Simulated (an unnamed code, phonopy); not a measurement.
## CaS (Oldhamite): B_T against temperature, fitted and tested on a withheld row

The database entry behind the starting cell differs from later determinations by our own check (0.1 to 0.3 % short, probably kX units), so it need not match the best structure at ambient conditions.

System: CaS (Oldhamite), 1 Ca and 1 S in the cell, space group Fm-3m. Cell as run: a = 4.092, b = 4.092, c = 4.092 Å, angles 60.0, 60.0, 60.0°, 2 atoms. From the study “CaS (Oldhamite, Fm-3m): thermal expansion from first principles”.

Method: DFT RPBE, scalar-relativistic, plane waves, PAW (unnamed code).

Phonopy-qha, vinet fit of F(V) at each temperature.

The table, with one value held back:

```tsv
temperature (K)	B_T (GPa)
100	50.07
150	49.47
200	48.80
250	48.11
300	47.39
350	46.66
400	?
450	45.14
500	44.35
550	43.54
600	42.72
650	41.88
700	41.01
750	40.13
```

What B_T should the row at temperature = 400 K hold? Fit a suitable law to the other rows.

**Law.** Once most modes are excited, both the growth of the volume and the vibrations' own part of the curvature go almost in proportion to T, so B_T is close to a straight line. Only rows from 300 K up are used. In symbols, B_T = c0 + c1 τ, τ = T/100 K, with B_T in GPa.

**Fit.** Least squares on 9 rows: the means are 5.38889 for τ and 43.6467 for the value; the sums about the means are Sxx = 18.8889 and Sxy = -30.4483. So c1 = Sxy/Sxx = -1.612 and c0 = 43.6467 − c1 × 5.38889 = 52.3334.

```tsv
temperature (K)	τ	computed	fit	computed − fit
300	3	47.39	47.497	-0.107
350	3.5	46.66	46.691	-0.031
450	4.5	45.14	45.079	0.061
500	5	44.35	44.273	0.077
550	5.5	43.54	43.467	0.073
600	6	42.72	42.661	0.059
650	6.5	41.88	41.855	0.025
700	7	41.01	41.049	-0.039
750	7.5	40.13	40.243	-0.113
```

The modulus falls by 1.61 GPa for each 100 K, 3.4 % of its value at 300 K.

**Prediction.** At temperature = 400 K, τ = 4, so the law predicts 45.885 GPa. The computed value is 45.91 GPa, 0.025 above the prediction (0.1 % of it). The row lies between fitted rows, so this is an interpolation. The miss is smaller than the rms residual of the fit, 0.071.

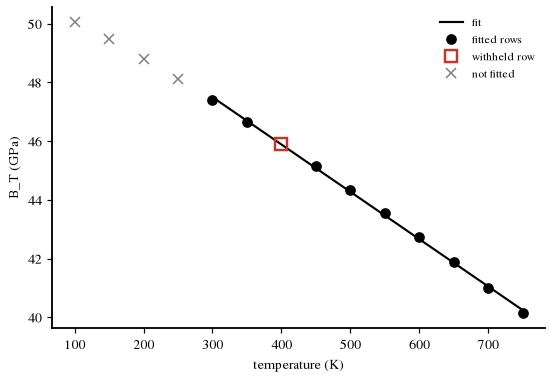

The rows, the fitted law and the withheld row.

Measured cost of this study's runs, whether or not they are used above (unnamed code, RPBE, CaS, 2 atoms), all on 4 threads of Arm Neoverse V2, shared host:

| run | k-mesh | cutoff | q-mesh | runs | wall time |
| --- | --- | --- | --- | --- | --- |
| SCF | 6×6×6 | 420 eV | – | 1 | 0.36 s |
| cell relaxation | 8×8×8 | 420 eV | – | 2 | 0.94 to 2.1 s each |
| DFPT phonons and thermal expansion | 8×8×8 | 487.2 eV | 4×4×4 | 1 | 8.5 min |

[Logs are printed without paths, hosts, clocks, repeated set-up lines and the standing remarks that a program may print on its own settings, such as how far it seeks lower states.]

[Hosts, paths, dates, database ids (printed as entryN), source tags and the programs' standing remarks are cut or masked in the printed files.]

[A step with changed settings may run another functional than the one named; its input shows which.]

[Pressures of single members of a volume series are the stress at the run's cutoff; with an incomplete basis they can lie off −dE/dV of the same runs, and they are not shown converged.]
